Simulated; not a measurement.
# Os (P6_3/mmc, 2 atoms in the cell): mode 4 E2g against volume, fitted and tested on a withheld row

System: Os (P6_3/mmc, 2 atoms in the cell), 2 Os in the cell. From the study “Phonons of Os (P6_3/mmc, 2 atoms in the cell) against volume”.

Method: DFT PBEsol, scalar-relativistic, plane waves, PAW; PAW set soft_1. Settings shared by all rows: cutoff 420 eV. These are harmonic frequencies at zero temperature: anharmonic shifts, linewidths and thermal expansion are left out. Spin-orbit coupling is left out, which can matter for the heavy elements here. The PAW files were made for PBE; the program adapts parts of them to the functional of the run, but their partial waves stay those of PBE, an approximation that was not tested in this session. Only the zone centre was solved, so an instability at another wavevector cannot show here.

Each mode is tracked from rest by its pattern, and modes that stay within 0.3 cm⁻¹ of each other stand once; shape and atoms are relaxed in each cell where symmetry leaves them free; all runs use 18×18×12 k points and Methfessel-Paxton smearing of 0.2 eV.

Results; the value marked ? is withheld:

```tsv
volume (Å³/atom)	mode 4 E2g (cm⁻¹)
12.502	191.81
12.78	186.44
13.058	181.18
13.336	176.06
13.614	171.11
13.753	168.70
13.891	166.33
14.169	161.71
14.447	?
14.725	152.95
```

**Question.** Choose a law, fit it, and give the withheld mode 4 E2g (volume = 14.447 Å³/atom).

**Law.** A mode obeys ln ω = const − γ ln V where its Grüneisen parameter γ is constant; over this range γ drifts, so a cubic in u = ln(V/13.753) is fitted. In symbols, ln ω = c0 + c1 u + c2 u² + c3 u³, with mode 4 E2g in cm⁻¹.

**Fit.** Least squares on 9 rows gives c0 = 5.1281, c1 = -1.4061, c2 = -0.50394 and c3 = 1.2339.

```tsv
volume (Å³/atom)	ln ω	computed	fit	computed − fit
12.502	5.2565	191.81	191.817	-0.007
12.78	5.2281	186.44	186.433	0.007
13.058	5.1995	181.18	181.179	0.001
13.336	5.1708	176.06	176.070	-0.010
13.614	5.1423	171.11	171.114	-0.004
13.753	5.1281	168.70	168.696	0.004
13.891	5.1140	166.33	166.336	-0.006
14.169	5.0858	161.71	161.707	0.003
14.725	5.0301	152.95	152.951	-0.001
```

At u = 0 the slope gives γ = −c1 = 1.41, and γ changes by −2 c2 = 1.01 per unit of ln V.

**Prediction.** At volume = 14.447 Å³/atom, the fit gives ln ω = 5.0578, so the law predicts 157.245 cm⁻¹. The computed value is 157.25 cm⁻¹, within one unit of its last digit of the prediction. The row lies between fitted rows, so this is an interpolation.

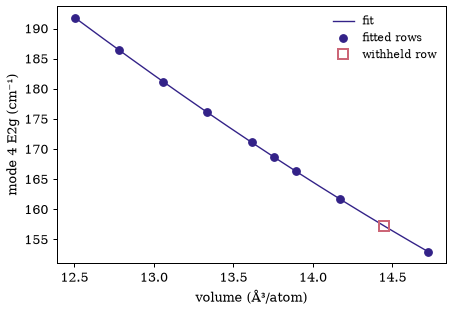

The rows, the fitted law and the withheld row.

Wall times in the study that this comes from, which may hold more runs than are used here (PBEsol, Os, 2 atoms, cutoff 420 eV), all on 4 threads of AMD EPYC 9B45 (Zen 5), shared host:

| run | k-mesh | runs | wall time |
| --- | --- | --- | --- |
| cell relaxation | 18×18×10 | 1 | 2.9 s |
| cell relaxation | 18×18×12 | 10 | 2.5 to 3.1 s each |
| DFPT phonons | 18×18×12 | 10 | 8.2 to 9.3 s each |

[Logs are printed without paths, hosts, clocks, repeated set-up lines and the standing remarks that a program may print on its own settings, such as how far it seeks lower states.]

[Hosts, paths, dates, database ids (printed as entryN), source tags and the programs' standing remarks are cut or masked in the printed files.]
